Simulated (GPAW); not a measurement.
# XANES of BaS at the S K edge

BaS, cubic, space group Fm3̄m (No. 225); a = 6.388 Å. The nearest neighbours of the S atom in question are six Ba at 3.19 Å. The S K edge was computed with PBE in GPAW, from dipole transitions into the empty bands. One of the 8 atoms of the repeated cell carries a full core hole. Each line is drawn as a Gaussian of 0.9 eV full width that widens to 3.5 eV at 25 eV.

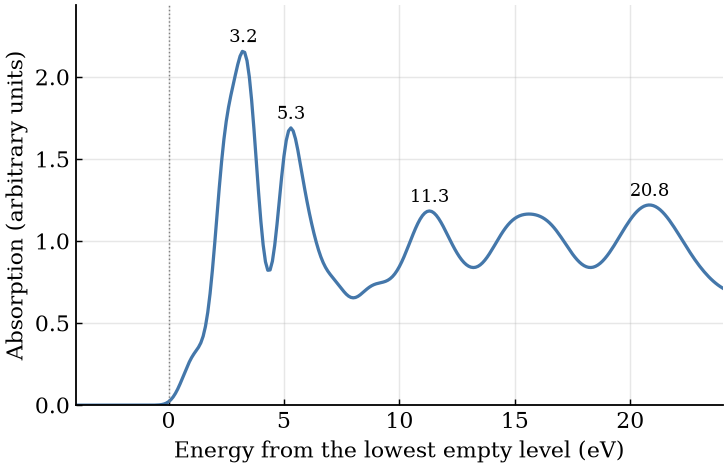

**At what energy does the absorption peak in the range shown?** 3.2 eV above the lowest empty level.

**Where does the second highest maximum lie, and how high is it beside the highest?** At 5.3 eV, with 78 % of the height.

**At what energy does the curve first reach half of its greatest height?** At about 2.1 eV.

**Which states does this edge probe?** The dipole rule lets the 1s electron go into empty p states of the S atom alone.

Only 6.4 Å part a hole from its images, so a larger cell could change the shape somewhat.

Measured cost of the runs behind these results (GPAW, PBE, BaS, cutoff 430 eV), all on 4 MPI ranks of AMD EPYC 9R14 (Zen 4), shared host:

| run | atoms | k-mesh | spectrum's k-mesh | empty bands | core hole | wall time |
| --- | --- | --- | --- | --- | --- | --- |
| SCF | 2 | 7×7×7 | – | – | – | 5 s |
| core-level spectrum | 8 | 3×3×3 | 4×4×4 | 158 | FCH | 33 s |
